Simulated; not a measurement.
# GaH₆NSi: Born-Oppenheimer dynamics

What does GaH₆NSi do in its first 20 fs with a Langevin thermostat, with the temperature set to 1000 K?

Method: revPBE/6-31G* with D3(BJ) with three-body dispersion; program: unnamed code, Gaussian basis.

## (1) The relaxed structure

The geometry comes from an earlier relaxation with PBE0-D4 in a triple-zeta def2 set; it is a stationary point, not always the lowest conformer.

SMILES `N[SiH2][GaH2]`, 9 atoms, charge 0, spin multiplicity 1.

Atoms are counted from 1 here; the program's logs count them from 0.

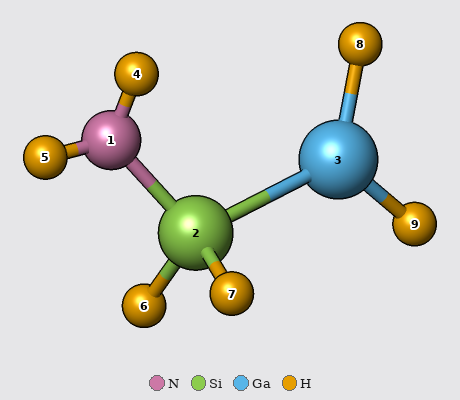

The structure; nitrogen pink, silicon green, gallium blue, hydrogen amber; atoms are numbered from 1 in the order of the file.

As a file:

```
N    -0.9821    0.6319   -1.1859
Si    0.3948    0.6664   -0.1432
Ga    0.3270   -1.2433    1.3261
H    -1.2942   -0.2489   -1.5611
H    -1.1397    1.3773   -1.8458
H     0.3543    1.9464    0.6206
H     1.7237    0.6759   -0.8427
H    -0.5789   -2.4918    0.9944
H     1.1950   -1.3138    2.6374
```

## (2) Dynamics

The input, in.yaml:

```yaml
crystal:
  periodic: [false, false, false]
  atoms:
    - {symbol: N, position_ang: [-0.982052, 0.631857, -1.185852]}
    - {symbol: Si, position_ang: [0.394797, 0.666430, -0.143159]}
    - {symbol: Ga, position_ang: [0.327025, -1.243278, 1.326138]}
    - {symbol: H, position_ang: [-1.294170, -0.248909, -1.561056]}
    - {symbol: H, position_ang: [-1.139668, 1.377281, -1.845788]}
    - {symbol: H, position_ang: [0.354279, 1.946369, 0.620623]}
    - {symbol: H, position_ang: [1.723691, 0.675899, -0.842721]}
    - {symbol: H, position_ang: [-0.578922, -2.491823, 0.994405]}
    - {symbol: H, position_ang: [1.195019, -1.313835, 2.637421]}
basis:
  gaussian: {orbitals: "6-31G*"}
hamiltonian: {xc: {name: revPBE}, dispersion: d3bjatm}
md: {timestep: 1 fs, n_steps: 20, ensemble: nvt_langevin, temperature: 1000, initial_velocities: maxwell_boltzmann, friction: 0.01, seed: 711}
```

On the command line:

```
$ dft run in.yaml --threads 2 --pin off --events-out ev --progress --plain --max-ram 4352MiB
```

What it wrote:

```text
Functional definition: revPBE
  name "revPBE"
  cite "Zhang & Yang, Phys. Rev. Lett. 80, 890 (1998) doi:10.1103/PhysRevLett.80.890"
  cite "Perdew, Burke & Ernzerhof, Phys. Rev. Lett. 77, 3865 (1996) doi:10.1103/PhysRevLett.77.3865"
  parameter kappa = 1.245
  parameter beta = 0.06672455060314922
  exchange = pbe_x(kappa = kappa, mu = beta*pi^2/3)
  correlation = pbe_c(beta = beta)
1050 factors; their error is unknown
mean field evaluation 1: about -61821.6224 eV, gradient 6.4e1 eV
mean field evaluation 2: about -61758.4678 eV, gradient 1.4e2 eV
mean field evaluation 4: about -61829.2027 eV, gradient 8.4e0 eV
mean field evaluation 8: about -61829.3550 eV, gradient 6.9e-2 eV
mean field evaluation 16: about -61829.3079 eV, gradient 1.1e-5 eV
mean field -61829.30790866 eV, -2272.1851562331 hartree, gradient 1.1e-5 eV, S^2 0.000000; 0 other end points of the search recorded, 0 dependent functions left out
the calculation of the forces begins
reference -61829.30797231 eV, -2272.1851585723 hartree; 29, 29 occupied and 52, 52 virtual orbitals, 1050 factors
md step     0: t =     0.00 fs  T =   888.9 K  F+E_penalty+E_count = -61829.68844368 eV  E_kin = 1.034080 eV  (26 SCF iters)
these checks for a lower state are left out or cut short: starts, cluster_reference, orbital_swaps, neighbouring_geometries, increment
1050 factors; their error is unknown
mean field -61829.25472692 eV, -2272.1832018403 hartree, gradient 5.5e-6 eV, S^2 0.000000; 0 other end points of the search recorded, 0 dependent functions left out
the calculation of the forces begins
reference -61829.25479035 eV, -2272.1832041711 hartree; 29, 29 occupied and 52, 52 virtual orbitals, 1050 factors
md step     1: t =     1.00 fs  T =   836.1 K  F+E_penalty+E_count = -61829.63520739 eV  E_kin = 0.972657 eV  (27 SCF iters, 3 dispersion substeps)
these checks for a lower state are left out or cut short: starts, cluster_reference, orbital_swaps, neighbouring_geometries, increment
1050 factors; their error is unknown
mean field -61829.09745981 eV, -2272.1774223806 hartree, gradient 6.0e-6 eV, S^2 0.000000; 0 other end points of the search recorded, 0 dependent functions left out
the calculation of the forces begins
reference -61829.09752295 eV, -2272.1774247008 hartree; 29, 29 occupied and 52, 52 virtual orbitals, 1050 factors
md step     2: t =     2.00 fs  T =   693.2 K  F+E_penalty+E_count = -61829.47811699 eV  E_kin = 0.806450 eV  (27 SCF iters, 3 dispersion substeps)
these checks for a lower state are left out or cut short: starts, cluster_reference, orbital_swaps, neighbouring_geometries, increment
1050 factors; their error is unknown
mean field evaluation 32: about -61829.0091 eV, gradient 1.5e0 eV
mean field -61828.97158689 eV, -2272.1727966362 hartree, gradient 5.9e-6 eV, S^2 0.000000; 0 other end points of the search recorded, 0 dependent functions left out
the calculation of the forces begins
reference -61828.97164982 eV, -2272.1727989485 hartree; 29, 29 occupied and 52, 52 virtual orbitals, 1050 factors
md step     3: t =     3.00 fs  T =   577.2 K  F+E_penalty+E_count = -61829.35270772 eV  E_kin = 0.671526 eV  (28 SCF iters, 3 dispersion substeps)
these checks for a lower state are left out or cut short: starts, cluster_reference, orbital_swaps, neighbouring_geometries, increment
1050 factors; their error is unknown
mean field -61828.96174596 eV, -2272.1724349884 hartree, gradient 6.0e-6 eV, S^2 0.000000; 0 other end points of the search recorded, 0 dependent functions left out
the calculation of the forces begins
reference -61828.96180877 eV, -2272.1724372966 hartree; 29, 29 occupied and 52, 52 virtual orbitals, 1050 factors
md step     4: t =     4.00 fs  T =   544.8 K  F+E_penalty+E_count = -61829.34309001 eV  E_kin = 0.633755 eV  (28 SCF iters, 3 dispersion substeps)
these checks for a lower state are left out or cut short: starts, cluster_reference, orbital_swaps, neighbouring_geometries, increment
1050 factors; their error is unknown
mean field -61829.02082914 eV, -2272.1746062555 hartree, gradient 5.6e-6 eV, S^2 0.000000; 0 other end points of the search recorded, 0 dependent functions left out
the calculation of the forces begins
reference -61829.02089189 eV, -2272.1746085615 hartree; 29, 29 occupied and 52, 52 virtual orbitals, 1050 factors
md step     5: t =     5.00 fs  T =   533.4 K  F+E_penalty+E_count = -61829.40207311 eV  E_kin = 0.620538 eV  (28 SCF iters, 3 dispersion substeps)
these checks for a lower state are left out or cut short: starts, cluster_reference, orbital_swaps, neighbouring_geometries, increment
1050 factors; their error is unknown
mean field -61829.05554117 eV, -2272.1758818991 hartree, gradient 5.3e-6 eV, S^2 0.000000; 0 other end points of the search recorded, 0 dependent functions left out
the calculation of the forces begins
reference -61829.05560380 eV, -2272.1758842007 hartree; 29, 29 occupied and 52, 52 virtual orbitals, 1050 factors
md step     6: t =     6.00 fs  T =   599.6 K  F+E_penalty+E_count = -61829.43673689 eV  E_kin = 0.697593 eV  (28 SCF iters, 3 dispersion substeps)
these checks for a lower state are left out or cut short: starts, cluster_reference, orbital_swaps, neighbouring_geometries, increment
1050 factors; their error is unknown
mean field evaluation 64: about -61829.0316 eV, gradient 8.5e-4 eV
mean field -61829.03161928 eV, -2272.1750027858 hartree, gradient 5.1e-6 eV, S^2 0.000000; 0 other end points of the search recorded, 0 dependent functions left out
the calculation of the forces begins
reference -61829.03168170 eV, -2272.1750050796 hartree; 29, 29 occupied and 52, 52 virtual orbitals, 1050 factors
md step     7: t =     7.00 fs  T =   633.6 K  F+E_penalty+E_count = -61829.41315123 eV  E_kin = 0.737072 eV  (28 SCF iters, 3 dispersion substeps)
these checks for a lower state are left out or cut short: starts, cluster_reference, orbital_swaps, neighbouring_geometries, increment
1050 factors; their error is unknown
mean field -61829.00538292 eV, -2272.1740386174 hartree, gradient 5.4e-6 eV, S^2 0.000000; 0 other end points of the search recorded, 0 dependent functions left out
the calculation of the forces begins
reference -61829.00544513 eV, -2272.1740409033 hartree; 29, 29 occupied and 52, 52 virtual orbitals, 1050 factors
md step     8: t =     8.00 fs  T =   645.0 K  F+E_penalty+E_count = -61829.38780134 eV  E_kin = 0.750382 eV  (29 SCF iters, 3 dispersion substeps)
these checks for a lower state are left out or cut short: starts, cluster_reference, orbital_swaps, neighbouring_geometries, increment
1050 factors; their error is unknown
mean field -61828.98313730 eV, -2272.1732211058 hartree, gradient 5.9e-6 eV, S^2 0.000000; 0 other end points of the search recorded, 0 dependent functions left out
the calculation of the forces begins
reference -61828.98319934 eV, -2272.1732233857 hartree; 29, 29 occupied and 52, 52 virtual orbitals, 1050 factors
md step     9: t =     9.00 fs  T =   643.1 K  F+E_penalty+E_count = -61829.36685973 eV  E_kin = 0.748123 eV  (28 SCF iters, 3 dispersion substeps)
these checks for a lower state are left out or cut short: starts, cluster_reference, orbital_swaps, neighbouring_geometries, increment
1050 factors; their error is unknown
mean field -61828.88251188 eV, -2272.1695231896 hartree, gradient 6.0e-6 eV, S^2 0.000000; 0 other end points of the search recorded, 0 dependent functions left out
the calculation of the forces begins
reference -61828.88257376 eV, -2272.1695254638 hartree; 29, 29 occupied and 52, 52 virtual orbitals, 1050 factors
md step    10: t =    10.00 fs  T =   568.0 K  F+E_penalty+E_count = -61829.26769462 eV  E_kin = 0.660823 eV  (29 SCF iters, 3 dispersion substeps)
these checks for a lower state are left out or cut short: starts, cluster_reference, orbital_swaps, neighbouring_geometries, increment
1050 factors; their error is unknown
mean field -61828.71710892 eV, -2272.1634447433 hartree, gradient 6.1e-6 eV, S^2 0.000000; 0 other end points of the search recorded, 0 dependent functions left out
the calculation of the forces begins
reference -61828.71717066 eV, -2272.1634470119 hartree; 29, 29 occupied and 52, 52 virtual orbitals, 1050 factors
md step    11: t =    11.00 fs  T =   496.4 K  F+E_penalty+E_count = -61829.10369344 eV  E_kin = 0.577507 eV  (28 SCF iters, 3 dispersion substeps)
these checks for a lower state are left out or cut short: starts, cluster_reference, orbital_swaps, neighbouring_geometries, increment
1050 factors; their error is unknown
mean field evaluation 96: about -61828.6442 eV, gradient 6.2e-3 eV
mean field -61828.59420825 eV, -2272.1589282268 hartree, gradient 6.3e-6 eV, S^2 0.000000; 0 other end points of the search recorded, 0 dependent functions left out
the calculation of the forces begins
reference -61828.59426990 eV, -2272.1589304924 hartree; 29, 29 occupied and 52, 52 virtual orbitals, 1050 factors
md step    12: t =    12.00 fs  T =   451.1 K  F+E_penalty+E_count = -61828.98195662 eV  E_kin = 0.524753 eV  (28 SCF iters, 3 dispersion substeps)
these checks for a lower state are left out or cut short: starts, cluster_reference, orbital_swaps, neighbouring_geometries, increment
1050 factors; their error is unknown
mean field -61828.58807653 eV, -2272.1587028902 hartree, gradient 5.8e-6 eV, S^2 0.000000; 0 other end points of the search recorded, 0 dependent functions left out
the calculation of the forces begins
reference -61828.58813818 eV, -2272.1587051557 hartree; 29, 29 occupied and 52, 52 virtual orbitals, 1050 factors
md step    13: t =    13.00 fs  T =   430.7 K  F+E_penalty+E_count = -61828.97671152 eV  E_kin = 0.500996 eV  (28 SCF iters, 3 dispersion substeps)
these checks for a lower state are left out or cut short: starts, cluster_reference, orbital_swaps, neighbouring_geometries, increment
1050 factors; their error is unknown
mean field -61828.70168244 eV, -2272.1628778305 hartree, gradient 5.4e-6 eV, S^2 0.000000; 0 other end points of the search recorded, 0 dependent functions left out
the calculation of the forces begins
reference -61828.70174417 eV, -2272.1628800989 hartree; 29, 29 occupied and 52, 52 virtual orbitals, 1050 factors
md step    14: t =    14.00 fs  T =   615.3 K  F+E_penalty+E_count = -61829.09097009 eV  E_kin = 0.715811 eV  (28 SCF iters, 3 dispersion substeps)
these checks for a lower state are left out or cut short: starts, cluster_reference, orbital_swaps, neighbouring_geometries, increment
1050 factors; their error is unknown
mean field -61828.83958836 eV, -2272.1679457795 hartree, gradient 4.9e-6 eV, S^2 0.000000; 0 other end points of the search recorded, 0 dependent functions left out
the calculation of the forces begins
reference -61828.83965022 eV, -2272.1679480529 hartree; 29, 29 occupied and 52, 52 virtual orbitals, 1050 factors
md step    15: t =    15.00 fs  T =   781.9 K  F+E_penalty+E_count = -61829.22946153 eV  E_kin = 0.909632 eV  (28 SCF iters, 3 dispersion substeps)
these checks for a lower state are left out or cut short: starts, cluster_reference, orbital_swaps, neighbouring_geometries, increment
1050 factors; their error is unknown
mean field evaluation 128: about -61828.8831 eV, gradient 4.2e-6 eV
mean field -61828.88310722 eV, -2272.1695450682 hartree, gradient 4.2e-6 eV, S^2 0.000000; 0 other end points of the search recorded, 0 dependent functions left out
the calculation of the forces begins
reference -61828.88316924 eV, -2272.1695473472 hartree; 29, 29 occupied and 52, 52 virtual orbitals, 1050 factors
md step    16: t =    16.00 fs  T =   756.5 K  F+E_penalty+E_count = -61829.27337900 eV  E_kin = 0.880023 eV  (28 SCF iters, 3 dispersion substeps)
these checks for a lower state are left out or cut short: starts, cluster_reference, orbital_swaps, neighbouring_geometries, increment
1050 factors; their error is unknown
mean field -61828.85193639 eV, -2272.1683995614 hartree, gradient 3.9e-6 eV, S^2 0.000000; 0 other end points of the search recorded, 0 dependent functions left out
the calculation of the forces begins
reference -61828.85199857 eV, -2272.1684018462 hartree; 29, 29 occupied and 52, 52 virtual orbitals, 1050 factors
md step    17: t =    17.00 fs  T =   736.3 K  F+E_penalty+E_count = -61829.24203586 eV  E_kin = 0.856596 eV  (28 SCF iters, 3 dispersion substeps)
these checks for a lower state are left out or cut short: starts, cluster_reference, orbital_swaps, neighbouring_geometries, increment
1050 factors; their error is unknown
mean field -61828.86740187 eV, -2272.1689679072 hartree, gradient 3.8e-6 eV, S^2 0.000000; 0 other end points of the search recorded, 0 dependent functions left out
the calculation of the forces begins
reference -61828.86746420 eV, -2272.1689701979 hartree; 29, 29 occupied and 52, 52 virtual orbitals, 1050 factors
1050 factors; their error is unknown
mean field evaluation 160: about -61828.8674 eV, gradient 9.6e-5 eV
mean field -61828.86740187 eV, -2272.1689679072 hartree, gradient 8.0e-6 eV, S^2 0.000000; 1 other end points of the search recorded, 0 dependent functions left out
the calculation of the forces begins
reference -61828.86746420 eV, -2272.1689701979 hartree; 29, 29 occupied and 52, 52 virtual orbitals, 1050 factors
md step    18: t =    18.00 fs  T =   812.6 K  F+E_penalty+E_count = -61829.25649074 eV  E_kin = 0.945382 eV  (27 SCF iters, 3 dispersion substeps)
these checks for a lower state are left out or cut short: starts, cluster_reference, orbital_swaps, neighbouring_geometries, increment
1050 factors; their error is unknown
mean field -61828.90311393 eV, -2272.1702803011 hartree, gradient 4.0e-6 eV, S^2 0.000000; 0 other end points of the search recorded, 0 dependent functions left out
the calculation of the forces begins
reference -61828.90317635 eV, -2272.1702825952 hartree; 29, 29 occupied and 52, 52 virtual orbitals, 1050 factors
md step    19: t =    19.00 fs  T =   829.6 K  F+E_penalty+E_count = -61829.29070635 eV  E_kin = 0.965119 eV  (28 SCF iters, 3 dispersion substeps)
these checks for a lower state are left out or cut short: starts, cluster_reference, orbital_swaps, neighbouring_geometries, increment
1050 factors; their error is unknown
mean field -61828.86611999 eV, -2272.1689207990 hartree, gradient 4.5e-6 eV, S^2 0.000000; 0 other end points of the search recorded, 0 dependent functions left out
the calculation of the forces begins
reference -61828.86618236 eV, -2272.1689230910 hartree; 29, 29 occupied and 52, 52 virtual orbitals, 1050 factors
1050 factors; their error is unknown
mean field evaluation 192: about -61828.8661 eV, gradient 9.5e-5 eV
mean field -61828.86611999 eV, -2272.1689207990 hartree, gradient 9.0e-6 eV, S^2 0.000000; 1 other end points of the search recorded, 0 dependent functions left out
the calculation of the forces begins
reference -61828.86618236 eV, -2272.1689230910 hartree; 29, 29 occupied and 52, 52 virtual orbitals, 1050 factors
md step    20: t =    20.00 fs  T =   809.7 K  F+E_penalty+E_count = -61829.25227194 eV  E_kin = 0.941980 eV  (27 SCF iters, 3 dispersion substeps)
Total energy: -61829.25233431 eV, -2272.1831139133 hartree
Atom 0 at    -0.954646     0.423983    -1.258119 Å, force     0.244969     1.300718    -1.125415 eV/Å
Atom 1 at     0.376771     0.734764    -0.138538 Å, force    -2.209035     1.405802     1.037133 eV/Å
Atom 2 at     0.307146    -1.147353     1.320135 Å, force     0.674231     0.686920     1.307774 eV/Å
Atom 3 at    -1.313171    -0.498634    -1.369469 Å, force    -0.130196    -1.160303    -0.016026 eV/Å
Atom 4 at    -1.172617     0.953221    -2.136975 Å, force     0.420378    -0.252146     1.067262 eV/Å
Atom 5 at    -0.143295     2.006927     0.733242 Å, force     0.569542    -1.064379    -0.554281 eV/Å
Atom 6 at     1.649900     1.257806    -0.587114 Å, force     1.063841     0.117896    -0.699702 eV/Å
Atom 7 at    -0.431269    -2.385355     0.750633 Å, force    -0.229486    -0.623312     0.042057 eV/Å
Atom 8 at     0.879635    -0.917978     2.911053 Å, force    -0.404243    -0.411196    -1.058802 eV/Å
Dipole moment:    -0.014582    -0.217594    -0.357651 e Å
```

It took 27 s on 2 threads of Arm Neoverse V2, shared host.

## (3) Frames and traces

Step by step, with energies from the first frame:

| time (fs) | T (K) | potential (meV) | Ga3–H9 (Å) |
| --- | --- | --- | --- |
| 0.0 | 889 | 0.0 | 1.574 |
| 1.0 | 836 | 53.2 | 1.602 |
| 2.0 | 693 | 210.3 | 1.629 |
| 3.0 | 577 | 335.7 | 1.652 |
| 4.0 | 545 | 345.4 | 1.666 |
| 5.0 | 533 | 286.4 | 1.672 |
| 6.0 | 600 | 251.7 | 1.663 |
| 7.0 | 634 | 275.3 | 1.642 |
| 8.0 | 645 | 300.6 | 1.614 |
| 9.0 | 643 | 321.6 | 1.580 |
| 10.0 | 568 | 420.7 | 1.544 |
| 11.0 | 496 | 584.8 | 1.511 |
| 12.0 | 451 | 706.5 | 1.485 |
| 13.0 | 431 | 711.7 | 1.471 |
| 14.0 | 615 | 597.5 | 1.473 |
| 15.0 | 782 | 459.0 | 1.488 |
| 16.0 | 756 | 415.1 | 1.513 |
| 17.0 | 736 | 446.4 | 1.551 |
| 18.0 | 813 | 432.0 | 1.601 |
| 19.0 | 830 | 397.7 | 1.656 |
| 20.0 | 810 | 436.2 | 1.706 |

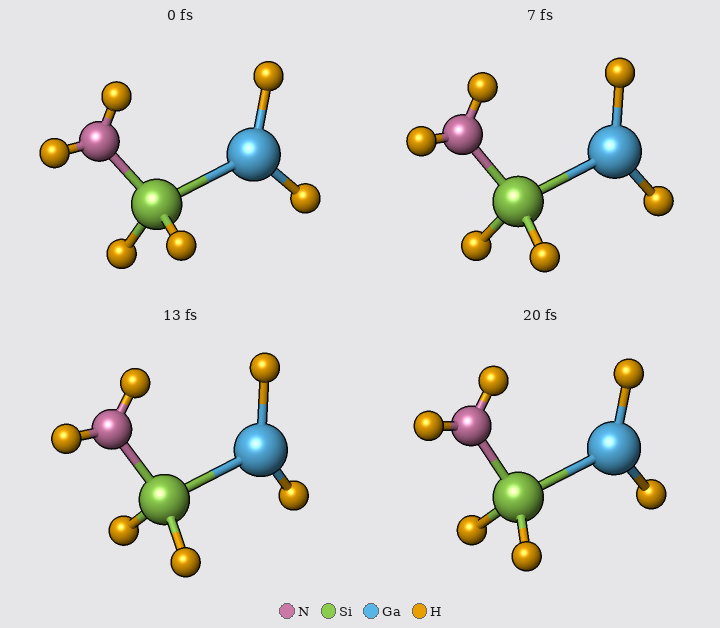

Four frames; sticks are those of the first frame.

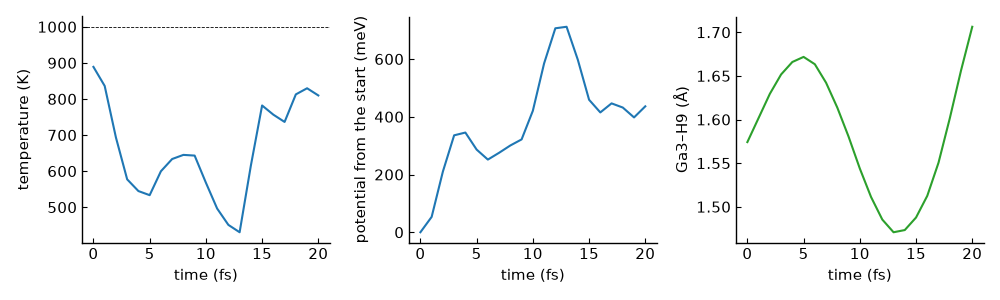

Temperature (the set value dashed), potential energy and the bond that swings most.

Positions (Å) and forces (eV/Å) at 20.0 fs:

```xyz
9

N    -0.955    0.424   -1.258    0.245    1.301   -1.125
Si    0.377    0.735   -0.139   -2.209    1.406    1.037
Ga    0.307   -1.147    1.320    0.674    0.687    1.308
H    -1.313   -0.499   -1.369   -0.130   -1.160   -0.016
H    -1.173    0.953   -2.137    0.420   -0.252    1.067
H    -0.143    2.007    0.733    0.570   -1.064   -0.554
H     1.650    1.258   -0.587    1.064    0.118   -0.700
H    -0.431   -2.385    0.751   -0.229   -0.623    0.042
H     0.880   -0.918    2.911   -0.404   -0.411   -1.059
```

## (4) Outcome

| quantity | value |
| --- | --- |
| length | 20 steps of 1.0 fs |
| temperature, first and last frame | 889, 810 K |
| temperature, second half | mean 663 K, from 431 to 830 K |
| swing of the potential | 712 meV |
| range of Ga3–H9 | 1.471 to 1.706 Å |

What this shows: The temperature starts at 889 K and ranges from 431 to 889 K; in so small a system it swings widely. The first value differs from the one set because the log counts other degrees of freedom than the draw of velocities did. Ga3–H9 swings most, by 0.24 Å; no bond breaks. A run of 20 fs gives no averages.
